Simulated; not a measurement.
# Electron bands of NiO by spin

NiO, cubic, space group Fm3̄m (No. 225), a = 4.172 Å. Calculated with the PBEsol+U functional (a plane-wave cutoff of 420 eV and 12 × 12 × 12 k-points). The cell of 2 atoms carries a moment of 2.00 μB. Zero is the Fermi level, the same for both spins.

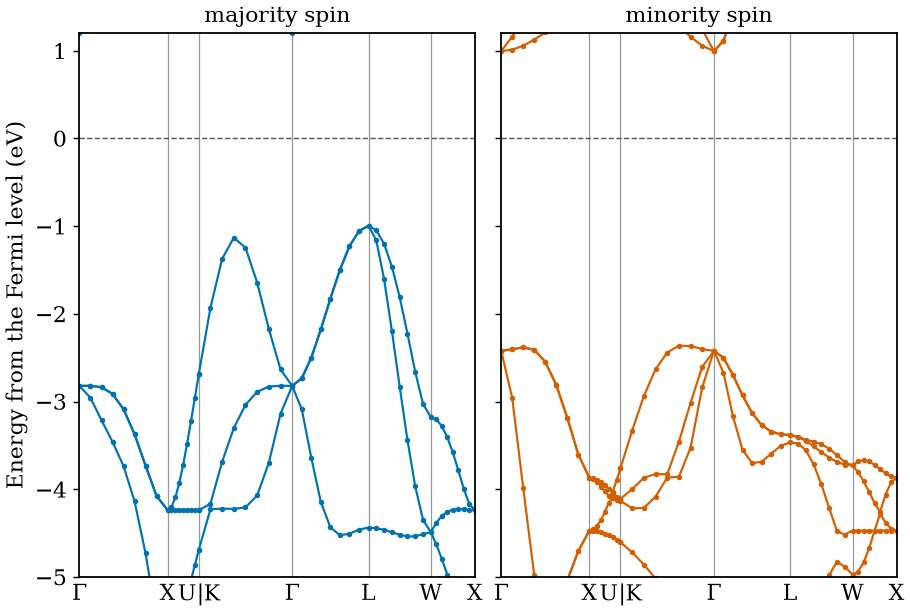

The majority spin has a gap of 2.20 eV at the Fermi level on these lines, from −0.99 to 1.21 eV. The minority spin has a gap of 3.36 eV at the Fermi level on these lines, from −2.36 to 0.99 eV. The bands are those of this one magnetic state; whether another order of the moments lies lower isn't tested here.

What the underlying runs cost (PBEsol+U, spin-polarised, NiO, 2 atoms, k-mesh 12×12×12, cutoff 420 eV), all on 4 threads of Arm Neoverse V1, shared host:

| run | dense mesh | wall time |
| --- | --- | --- |
| SCF | – | 5.4 s |
| SCF, dense-mesh levels and bands, from a saved state | 24×24×24 | 7.4 s |
